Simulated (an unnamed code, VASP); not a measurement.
## CaO (Lime): VASP beside the unnamed code

Aim: how closely do two programs agree when they are given the same cell, functional and k mesh?

Program: the unnamed code. Level of theory: plane waves, with VASP 6.6.1 beside it; relaxation of cell and atoms at PBE. Results are calculated unless marked as measured.

## 1. The structure

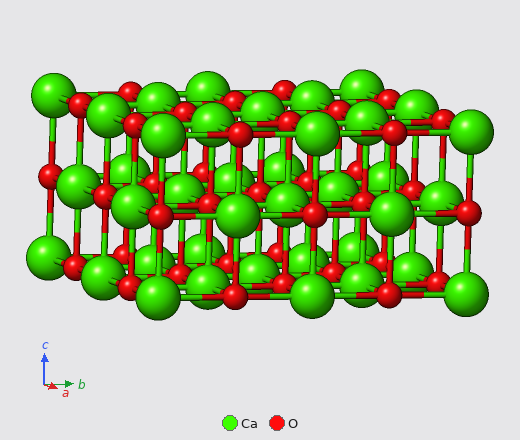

Start, viewed slightly off an axis; calcium green, oxygen red. 2×2×1 cells are drawn. This picture shows the conventional cell, with its axes. Some periodic images of atoms are drawn too.

## 2. VASP: relaxation of cell and atoms, PBE

The relaxed volume is the usual yardstick between codes: its relative difference is about their pressure difference at one cell divided by the bulk modulus.

Lines of VASP's logs that name or quote its potential files are left out.

Contents of INCAR:

```
SYSTEM = CaO
PREC = Accurate
ENCUT = 520
EDIFF = 1E-06
NELM = 100
ISMEAR = 0
SIGMA = 0.03
LREAL = .FALSE.
ALGO = Normal
GGA = PE
NBANDS = 14
LORBIT = 11
LWAVE = .FALSE.
LCHARG = .FALSE.
KPAR = 4
IBRION = 2
NSW = 50
ISIF = 3
EDIFFG = -0.006
```

Contents of POSCAR:

```
CaO
1.0
    0.0000000000      2.4303282823      2.4303282823
    2.4303282823      0.0000000000      2.4303282823
    2.4303282823      2.4303282823      0.0000000000
Ca O
1 1
Direct
    0.0000000000      0.0000000000      0.0000000000
    0.5000000000      0.5000000000      0.5000000000
```

Contents of KPOINTS:

```
Automatic mesh
0
Gamma
8 8 8
0 0 0
```

Potentials, in the order of the species: Ca_sv and O (PBE family, release 64).

Run with:

```
$ mpirun -np 4 vasp_std
```

Numbers of over 12 decimals in the logs are rounded to 6 here.

The log of the run:

```text
[banner, memory and clock lines left out]
running    4 mpi-ranks, on    1 nodes
 distrk:  each k-point on    1 cores,    4 groups
 distr:  one band on    1 cores,    1 groups

 POSCAR found type information on POSCAR CaO
 POSCAR found :  2 types and       2 ions
 LDA part: xc-table for (Slater+PW92), standard interpolation
 POSCAR, INCAR and KPOINTS ok, starting setup
 FFT: planning ... GRIDC
 FFT: planning ... GRID_SOFT
 FFT: planning ... GRID
 WAVECAR not read
 entering main loop
       N       E                     dE             d eps       ncg     rms          rms(c)
DAV:   1     0.124693550837E+03    0.12469E+03   -0.83003E+03   812   0.116E+03
DAV:   2    -0.876943978194E+01   -0.13346E+03   -0.12497E+03  1028   0.306E+02
DAV:   3    -0.143113118051E+02   -0.55419E+01   -0.55012E+01   896   0.640E+01
DAV:   4    -0.145136921441E+02   -0.20238E+00   -0.20225E+00  1218   0.103E+01
DAV:   5    -0.145149684087E+02   -0.12763E-02   -0.12762E-02   914   0.103E+00    0.857E+00
DAV:   6    -0.128722952520E+02    0.16427E+01   -0.60009E+00   880   0.235E+01    0.372E+00
DAV:   7    -0.128065279658E+02    0.65767E-01   -0.55576E-01   996   0.735E+00    0.179E+00
DAV:   8    -0.128042028609E+02    0.23251E-02   -0.74335E-02   946   0.296E+00    0.331E-01
DAV:   9    -0.128036594491E+02    0.54341E-03   -0.77832E-03  1020   0.630E-01    0.121E-01
DAV:  10    -0.128044540297E+02   -0.79458E-03   -0.11512E-03   844   0.359E-01    0.661E-02
DAV:  11    -0.128043935879E+02    0.60442E-04   -0.12631E-04  1144   0.132E-01    0.680E-03
DAV:  12    -0.128043945672E+02   -0.97938E-06   -0.14987E-05   856   0.342E-02    0.618E-03
DAV:  13    -0.128043940360E+02    0.53122E-06   -0.18336E-06   858   0.131E-02
   1 F= -.12804394E+02 E0= -.12804394E+02  d E =-.128044E+02
[...]
2 F= -.12805831E+02 E0= -.12805831E+02  d E =-.143684E-02
[...]
3 F= -.12806000E+02 E0= -.12806000E+02  d E =-.160623E-02
 curvature:  -0.37 expect dE=-0.881E-05 dE for cont linesearch -0.881E-05
 ZBRENT: interpolating
 opt :   0.7003  next Energy=   -12.806009 (dE=-0.161E-02)
 bond charge predicted
       N       E                     dE             d eps       ncg     rms          rms(c)
DAV:   1    -0.128060892609E+02   -0.88676E-04   -0.22796E-03   824   0.517E-01    0.639E-02
DAV:   2    -0.128060164437E+02    0.72817E-04   -0.24575E-04   830   0.138E-01    0.218E-02
DAV:   3    -0.128060050296E+02    0.11414E-04   -0.30496E-05  1370   0.638E-02    0.860E-03
DAV:   4    -0.128060043976E+02    0.63200E-06   -0.11493E-05  1294   0.251E-02    0.442E-03
DAV:   5    -0.128060044726E+02   -0.75077E-07   -0.15544E-07   496   0.423E-03
   4 F= -.12806004E+02 E0= -.12806004E+02  d E =-.161044E-02
 curvature:  -0.35 expect dE=-0.250E-05 dE for cont linesearch -0.250E-05
 trial: gam=-0.03926 g(F)=  0.752E-60 g(S)=  0.714E-05 ort = 0.174E-03 (trialstep = 0.940E+00)
 search vector abs. value=  0.121E-07
 reached required accuracy - stopping structural energy minimisation
```

From OUTCAR (step 2):

```text
ion  position               nearest neighbor table
   1  0.000  0.000  0.000-   2 2.43   2 2.43   2 2.43   2 2.43   2 2.43   2 2.43
   2  0.500  0.500  0.500-   1 2.43   1 2.43   1 2.43   1 2.43   1 2.43   1 2.43

  LATTYP: Found a face centered cubic cell.
 ALAT       =     4.8606565646

 Subroutine GETGRP returns: Found 48 space group operations
 (whereof 48 operations were pure point group operations)

The static configuration has the point symmetry O_h .

 Found     29 irreducible k-points:

   k-points           NKPTS =     29   k-points in BZ     NKDIM =     29   number of bands    NBANDS=     14

   dimension x,y,z NGX =    28 NGY =   28 NGZ =   28
   dimension x,y,z NGXF=    56 NGYF=   56 NGZF=   56

   ENCUT  =  520.0 eV  38.22 Ry    6.18 a.u.   6.39  6.39  6.39*2*pi/ulx,y,z

   NELECT =      16.0000    total number of electrons

 k-points in reciprocal lattice and weights: Automatic mesh
   0.00000000  0.00000000  0.00000000       0.002
   0.12500000  0.00000000  0.00000000       0.016
   0.25000000  0.00000000  0.00000000       0.016
   0.37500000  0.00000000  0.00000000       0.016
   0.50000000  0.00000000  0.00000000       0.008
   0.12500000  0.12500000  0.00000000       0.012
   0.25000000  0.12500000  0.00000000       0.047
   0.37500000  0.12500000  0.00000000       0.047
   0.50000000  0.12500000  0.00000000       0.047
[...]
-0.37500000  0.50000000  0.12500000       0.023
  -0.25000000  0.50000000  0.25000000       0.012

 average (electrostatic) potential at core
       1 -44.2130       2 -70.3302

 E-fermi :   2.4218

 k-point     1 :       0.0000    0.0000    0.0000
  band No.  band energies     occupation
    ...
      4     -16.2737      2.00000
      5     -13.2619      2.00000
      6       2.2293      2.00000
      7       2.2293      2.00000
      8       2.2293      2.00000
      9       6.7706      0.00000
     10       8.4015      0.00000
     11       8.4015      0.00000
     12       8.4015      0.00000
     13       9.8701      0.00000
    ...

 k-point     2 :       0.1250    0.0000    0.0000
  band No.  band energies     occupation
    ...
      4     -16.2813      2.00000
      5     -13.0613      2.00000
      6       1.7013      2.00000
      7       2.0268      2.00000
      8       2.0268      2.00000
      9       7.4506      0.00000
     10       8.3606      0.00000
     11       8.6587      0.00000
     12       8.6587      0.00000
     13      10.2245      0.00000
    ...

 k-point     3 :       0.2500    0.0000    0.0000
  band No.  band energies     occupation
    ...
      4     -16.2994      2.00000
      5     -12.6453      2.00000
      6       0.7197      2.00000
      7       1.5918      2.00000
      8       1.5918      2.00000
      9       8.4162      0.00000
     10       8.9030      0.00000
     11       9.3324      0.00000
     12       9.3324      0.00000
     13      11.0789      0.00000
    ...

  Total       -0.0099314     -0.0099314     -0.0099314      0.0000000     -0.0000000     -0.0000000
  in kB       -0.5611077     -0.5611077     -0.5611077      0.0000000     -0.0000000     -0.0000000
  external PRESSURE =      -0.5611077 kB  Pullay stress =       0.0000000 kB

  energy-cutoff  :      520.00
  volume of cell :       28.36
      direct lattice vectors                 reciprocal lattice vectors
     0.000000000  2.420368494  2.420368494    -0.206580114  0.206580114  0.206580114
     2.420368494  0.000000000  2.420368494     0.206580114 -0.206580114  0.206580114
     2.420368494  2.420368494 -0.000000000     0.206580114  0.206580114 -0.206580114

 POSITION                                       TOTAL-FORCE (eV/Angst)
 -----------------------------------------------------------------------------------
      0.00000      0.00000      0.00000        -0.000000      0.000000     -0.000000
      2.42037      2.42037      2.42037         0.000000     -0.000000      0.000000
 -----------------------------------------------------------------------------------
    total drift:                                0.000000      0.000000      0.000000

  FREE ENERGIE OF THE ION-ELECTRON SYSTEM (eV)
  ---------------------------------------------------
  free  energy   TOTEN  =       -12.8060044726 eV

  energy  without entropy=      -12.8060044726  energy(sigma->0) =      -12.80600447

 reached required accuracy - stopping structural energy minimisation

 total charge
# of ion       s       p       d       tot
------------------------------------------
    1        2.039   5.878   0.290   8.207
    2        1.549   3.444   0.000   4.993
--------------------------------------------------
tot          3.588   9.322   0.290  13.200

[... 3 further parts left out ...]
```

CONTCAR:

```
CaO
   1.00000000000000
     0.0000000000000000    2.4203684936986418    2.4203684936986418
     2.4203684936986418    0.0000000000000000    2.4203684936986418
     2.4203684936986418    2.4203684936986418   -0.0000000000000000
  Ca              O
     1     1
Direct
     0.0000000000000000    0.0000000000000000    0.0000000000000000
     0.5000000000000000    0.5000000000000000    0.5000000000000000
```

## 3. The unnamed code: relaxation of cell and atoms, PBE

The unnamed code runs on its default PAW (the set named soft_2) files.

The same cell, functional, mesh and smearing now go to the unnamed code, which takes its cutoff from its data sets.

Contents of input.yaml:

```yaml
crystal:
  lattice:
    - [0.0, 2.4303282823, 2.4303282823]
    - [2.4303282823, 0.0, 2.4303282823]
    - [2.4303282823, 2.4303282823, 0.0]
  atoms:
    - { symbol: Ca, position: [0.0, 0.0, 0.0] }
    - { symbol: O, position: [0.5, 0.5, 0.5] }
hamiltonian:
  xc: pbe
  pseudopotentials: { kind: paw }
kpoints:
  mp_grid: { grid: [8, 8, 8] }
scf:
  occupations: { method: gaussian, width: 0.03 }
relax:
  f_tol: 0.01
  max_steps: 60
  cell: { stress_tol: 0.05 }
output:
  forces: true
  stress: true
```

Run with:

```
$ dft run input.yaml --threads 4 --pin off --max-ram 9216MiB --backend cpu --events-out ev --progress --plain --runs-dir out
```

The log of the run:

```text
Engine: dft, x86_64-unknown-linux-gnu
Pseudopotentials: kind: paw
Pseudopotential: Ca, paw, valence charge 10, recommended cutoff 420 eV (normal), Ca.paw
Pseudopotential: O, paw, valence charge 6, recommended cutoff 420 eV (normal), O.paw
Functional definition: PBE
  parameter kappa = 0.804
  parameter beta = 0.066725
  exchange = pbe_x(kappa = kappa, mu = beta*pi^2/3)
  correlation = pbe_c(beta = beta)
Crystal: 2 atoms, lattice volume = 28.709 Å³
Basis set: ecut = 420 eV, 537 PW (Γ), exchange–correlation on 48×48×48 points (8 copies of the dense FFT grid, shifted against one another)
Bands: 12, of which v1, the nominal top of the filled ones, is band 8 counted from 1 (7 counted from 0)
Symmetry: 48 space group operations
Space group: Fm-3m (ITA 225), of the structure as read, at distance tolerance 3.1e-5 Å
k-points: 29 of 512
Non-local potential: Ca, projectors of the file, l = 0: 3, l = 1: 2, l = 2: 2
Non-local potential: O, projectors of the file, l = 0: 2, l = 1: 2, l = 2: 1
PAW form: soft (Blöchl's): semilocal exchange-correlation on the pseudo side does not see the compensation charge
PAW one-centre angular grid: Ca, 110 points (default); XC on 64 Gauss nodes
PAW one-centre angular grid: O, 110 points (default); XC on 64 Gauss nodes
Initial density: superposition of atomic densities (neutral atoms: chi_scale 0, normalization atom), corrected by the library's trained network
Initial wavefunctions: pseudopotential atomic-orbital guess
Functional: x = pbe(κ = 0.804, μ = 0.219515), c = pbe(β = 0.066725)
SCF iter   1: F=—  HF=-2387.719723 eV  |F-HF|=—  |Δ(HF+E_count)|=         —  Δρ=1.37e-3  dr2=4.79e-4  ethr=1.77e-3  ⟨swp⟩=7.3  Hψ=2438  notcnv=0
preconditioner: auto → none  [insulator: Δε(μ)=3.660 eV  Ē_g=17.981 eV  σ=0.030 eV  W_gap=1.00  n_scr=8 (ndim 8)  ℏωp=25.9 eV  f_vac=0.000  D(μ)=0.00/eV (n_scr^D=0)  ε∞_Penn≈3.1]
SCF iter   2: F=—  HF=-2387.720019 eV  |F-HF|=—  |Δ(HF+E_count)|=   2.96e-4  Δρ=2.55e-3  dr2=1.80e-3  ethr=3.00e-6  ⟨swp⟩=2.1  Hψ=806  notcnv=0
SCF iter   3: F=—  HF=-2387.719676 eV  |F-HF|=—  |Δ(HF+E_count)|=   3.43e-4  Δρ=8.48e-4  dr2=2.14e-4  ethr=3.00e-6  ⟨swp⟩=2.0  Hψ=455  notcnv=0
SCF iter   4: F=—  HF=-2387.719669 eV  |F-HF|=—  |Δ(HF+E_count)|=   6.69e-6  Δρ=5.16e-5  dr2=3.54e-7  ethr=1.34e-6  ⟨swp⟩=2.0  Hψ=435  notcnv=0
SCF iter   5: F=—  HF=-2387.719701 eV  |F-HF|=—  |Δ(HF+E_count)|=   3.17e-5  Δρ=8.16e-5  dr2=2.11e-6  ethr=2.21e-9  ⟨swp⟩=2.0  Hψ=552  notcnv=0
SCF iter   6: F=—  HF=-2387.719700 eV  |F-HF|=—  |Δ(HF+E_count)|=   4.17e-7  Δρ=3.07e-5  dr2=2.88e-7  ethr=2.21e-9  ⟨swp⟩=2.0  Hψ=455  notcnv=0
SCF iter   7: F=-2387.719700 eV  HF=-2387.719700 eV  |F-HF|=3.46e-8  |Δ(HF+E_count)|=   5.68e-8  Δρ=1.15e-5  dr2=4.00e-8  ethr=6.25e-10  ⟨swp⟩=4.0  Hψ=1001  notcnv=0
SCF 1 converged in 7 iterations: F = -2387.719700 eV  dr2 = 4.00e-8
  greatest PAW one-centre occupation: 0.995 electrons in one spin orbital (limit 2), on the Ca atom at site 0 (counted from 0), in its partial waves of l = 0
relax step   1: F+E_penalty+E_count = -2387.71970039 eV  Δ(F+E_penalty+E_count) = +0.000e0 eV  max|allowed force component| = 8.612e-30 eV/Å  Δτ_max = 0.0000 Å  P = -1.871 GPa  Ω = 28.709 Å³  (7 SCF iters, dr2 threshold 1.00e-7 eV, accepted)
[...]
relax step   2: F+E_penalty+E_count = -2387.72409685 eV  Δ(F+E_penalty+E_count) = -4.396e-3 eV  max|allowed force component| = 4.444e-29 eV/Å  Δτ_max = 0.0000 Å  P = +0.516 GPa  Ω = 28.074 Å³  energy of the carried Pulay correction = +1.620e-3 eV  (5 SCF iters, dr2 threshold 2.00e-7 eV, accepted)
[...]
relax step   3: F+E_penalty+E_count = -2387.72395961 eV  Δ(F+E_penalty+E_count) = +1.372e-4 eV  max|allowed force component| = 5.029e-30 eV/Å  Δτ_max = 0.0000 Å  P = -0.016 GPa  Ω = 28.209 Å³  energy of the carried Pulay correction = +1.273e-3 eV  (4 SCF iters, dr2 threshold 2.00e-7 eV, accepted)
[...]
relax step   4: F+E_penalty+E_count = -2387.72283202 eV  Δ(F+E_penalty+E_count) = +1.128e-3 eV  max|allowed force component| = 3.123e-30 eV/Å  Δτ_max = 0.0000 Å  P = -0.091 GPa  Ω = 28.209 Å³  stress off target by 9.09e-2 GPa  SCF on the basis re-selected at this cell (its energy is not comparable with the rows above)  (6 SCF iters)
[...]
relax step   5: F+E_penalty+E_count = -2387.72289780 eV  Δ(F+E_penalty+E_count) = -6.578e-5 eV  max|allowed force component| = 6.705e-30 eV/Å  Δτ_max = 0.0000 Å  P = -0.002 GPa  Ω = 28.186 Å³  energy of the carried Pulay correction = +5.904e-5 eV  (3 SCF iters, dr2 threshold 2.07e-8 eV, accepted)
[...]
relax step   6: F+E_penalty+E_count = -2387.72274794 eV  Δ(F+E_penalty+E_count) = +1.499e-4 eV  max|allowed force component| = 1.249e-29 eV/Å  Δτ_max = 0.0000 Å  P = -0.005 GPa  Ω = 28.186 Å³  stress off target by 5.38e-3 GPa  SCF on the basis re-selected at this cell (its energy is not comparable with the rows above)  (5 SCF iters)
basis re-selected at this cell: Δ(F+E_penalty+E_count) = +1.499e-4 eV, ΔP = -0.003 GPa vs the last step (what re-selecting the basis moved, of the pressure what is left beyond the Pulay correction that the steps carried, after the strain that the cell walked since its last selection, with what the two solves' SCF thresholds leave and, on support functions, any second-order correction that the steps lacked; it is no m [...]
SCF converged after 5 iterations
Free energy (F): -2387.722748 eV
Harris-Foulkes:  -2387.722748 eV  (|F-HF|=3.18e-12)
Internal energy: -2387.722748 eV  (E = F + TS)
E sigma→0 (E₀):  -2387.722748 eV
Fermi energy:    9.356252 eV
--- Per-component energies (eV) ---
  E_band       = -103.972421
  E_kinetic    = 455.687156
  E_local      = -899.548590  (includes V_loc(G=0)·N_el)
  E_nonlocal   = 111.438383
  E_hartree    = 298.312729
  E_xc         = -213.170169
  E_vxc        = -268.184072  (∫ρ·V_xc dr)
  E_paw        = -1016.248081  (= ΣΔE_a)
  E_vpaw       = -99.993100  (= ΣTr[D̂ρ^β])
  E_aug_tail   = 0.002388  (compensation charges beyond the density's cutoff)
  E_ewald      = -1124.196565
  E_smearing   = -0.000000  (= −TS)
  E_closure    = 0.000000  (closes the sum)
  Σ components = -2387.722748   (vs F -2387.722748, Δ=0.00e0)
--- Forces (eV/Å), atoms counted from 1 ---
  atom   1  Ca    -0.00000000     0.00000000     0.00000000
  atom   2  O      0.00000000    -0.00000000    -0.00000000
  max |Σ_I F_I| component: 2.34e-29 eV/Å
--- Stress (GPa, compression-positive) ---
       -0.005383      -0.000000      -0.000000
       -0.000000      -0.005383      -0.000000
       -0.000000      -0.000000      -0.005383
  P = ⅓ Tr σ = -0.0054 GPa (-0.054 kbar)
--- Relaxed structure (4 steps of the walk, 4 accepted, 2 SCFs on fresh bases) ---
  F+E_penalty+E_count = -2387.72274794 eV   max|allowed force component| = 1.249e-29 eV/Å   (the final SCF, on the basis selected at the relaxed cell)
  cell:  # Å, volume = 28.1856 Å³
    - [0, 2.415455, 2.415455]
    - [2.415455, 0, 2.415455]
    - [2.415455, 2.415455, 0]
  atoms:
    - { symbol: Ca, position: [0, 0, 0] }
    - { symbol: O, position: [0.5, 0.5, 0.5] }
```

Run time: 2.5 s. Hardware: 4 threads of Intel Xeon Platinum 8488C (Sapphire Rapids), shared host; peak memory 0.34 GiB; 4.2 s of CPU time.

## 4. Side by side

Known differences besides the PAW data sets themselves: both relaxations stop at a tolerance, which leaves soft axes loose, and VASP keeps its plane-wave basis; the cutoff is 420 eV in the unnamed code and 520 eV in VASP; VASP leaves aspherical gradient terms in its spheres out (LASPH is not set), the unnamed code keeps them; the unnamed code adds a Pulay correction to the stress that steers its cell, VASP none. Total energies have different zeros and are not compared.

The two programs side by side:

| quantity | unnamed code | VASP | difference |
| --- | --- | --- | --- |
| volume (Å³) | 28.19 | 28.36 | -0.61 % |
| edge a after relaxation, in the typed setting (Å) | 3.416 | 3.423 | -0.20 % |

The walks stopped with -0.01 GPa left in the unnamed code and -0.06 GPa in VASP; each walk ends within a tolerance, so the volume difference is uncertain by about these residues over the bulk modulus, most in soft cells.

## 5. Results

```
difference in volume (relaxation of cell and atoms, PBE) : -0.61 %
```

The difference in volume is -0.61 % (relaxation of cell and atoms, PBE), within the 1.2 % picked in this series as the mark of a large difference, as far as the stopping tolerances let one tell. Differences of this kind measure data sets and numerical settings, not the functional's error against experiment.

[Lines on the potential files, build, host, timing and source positions are cut from VASP's logs without a mark.]

[Logs are printed without paths, hosts, clocks, repeated set-up lines and the standing remarks that a program may print on its own settings, such as how far it seeks lower states.]

[Hosts, paths, dates, database ids (printed as entryN), source tags and the programs' standing remarks are cut or masked in the printed files.]
